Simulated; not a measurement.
System: FeB₂, space group P6/mmm (No. 191).

Starting cell:
```
Fe B
1.0
     3.00375    0.00000    0.00000
    -1.50188    2.60133    0.00000
     0.00000    0.00000    2.64102
Fe B
1 2
Cartesian
  0.0000 0.0000 0.0000
  0.0000 1.7342 1.3205
  1.5019 0.8671 1.3205
```

Method: plane-wave density functional theory, PAW datasets, Gaussian smearing 0.05 eV: equation of state, the given zero-pressure cell scaled in volume with shape and atoms relaxed. Level: RPBE with D4, collinear spin. The state reached is ferromagnetic.

- exact exchange fraction: 0
- fraction rule: fixed
- exchange screening: 0 1/Å
- wave cutoff: 420 eV
- k mesh: 8×8×8

V(given) is 6.88 Å³/atom.

Describe the result: the energy above the given cell and pressure against V/V(given). The V/V(given) takes the values 0.96, 0.98, 1.00, 1.02, 1.04.

The energy above the given cell is 11.35 meV/atom at V/V(given) 0.96 and 9.75 meV/atom at 1.04; the lowest computed point is at V/V(given) 1.00 (0.00 meV/atom), and no other minimum shows. The pressure falls from 13.75 GPa at V/V(given) 0.96 to −11.01 GPa at 1.04, and changes sign near 1.00. The bulk modulus is 306 GPa. The bulk modulus pressure slope is 4.44.

| V/V(given) | energy above the given cell (meV/atom) | pressure (GPa) |
| --- | --- | --- |
| 0.96 | 11.35 | 13.75 |
| 0.98 | 2.73 | 6.51 |
| 1.00 | 0.00 | 0.02 |
| 1.02 | 2.50 | −5.78 |
| 1.04 | 9.75 | −11.01 |

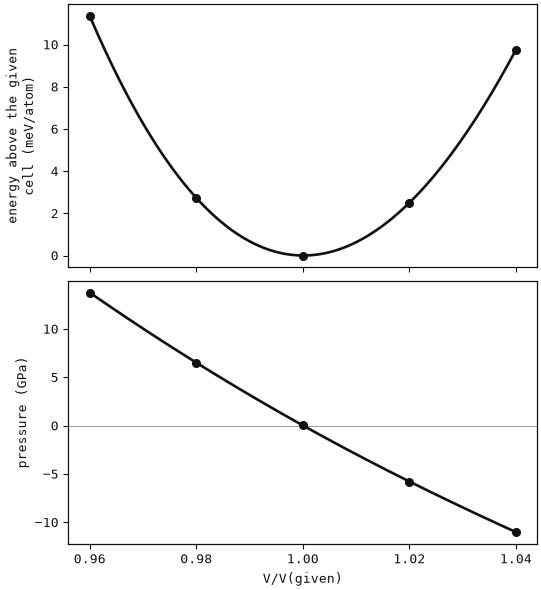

Cost: 5 of the runs behind this (inputs of 3 atoms) needed 4.3 to 6.2 s of wall time each (median 6 s), on 4 threads of Arm Neoverse V1. Launch command: `dft run input.yaml --threads 4 --pin off --max-ram 8192MiB --backend cpu --events-out ev --progress --plain --runs-dir out`. The hosts were shared, and the program was a development build.
